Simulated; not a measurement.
# Structure of MoS₂

MoS₂ (space group P6̄m2, No. 187); a = 3.141 Å and c = 17.337 Å. Cell and atoms were relaxed with PBEsol.

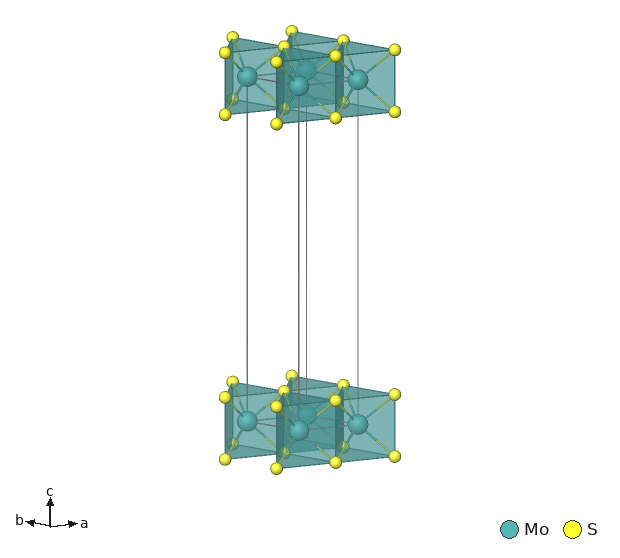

The Mo atoms sit inside the shaded polyhedra. Thin lines mark the conventional cell. Atoms beyond the cell are drawn where they complete the neighbours of those inside.

Around each Mo lie six S, at the corners of a trigonal prism, 2.39 Å away. The MoS₆ trigonal prisms share edges with one another. Each S is bound to three Mo. The bonds drawn link the atoms into layers; none run from one layer to the next.

The conventional cell holds 1 formula unit in 148.1 Å³, which makes a density of 1.79 g/cm³.

The run (cell relaxation, PBEsol, MoS2, 3 atoms, k-mesh 12×12×2, cutoff 420 eV) took 14 s on 2 threads of Arm Neoverse V2, shared host.
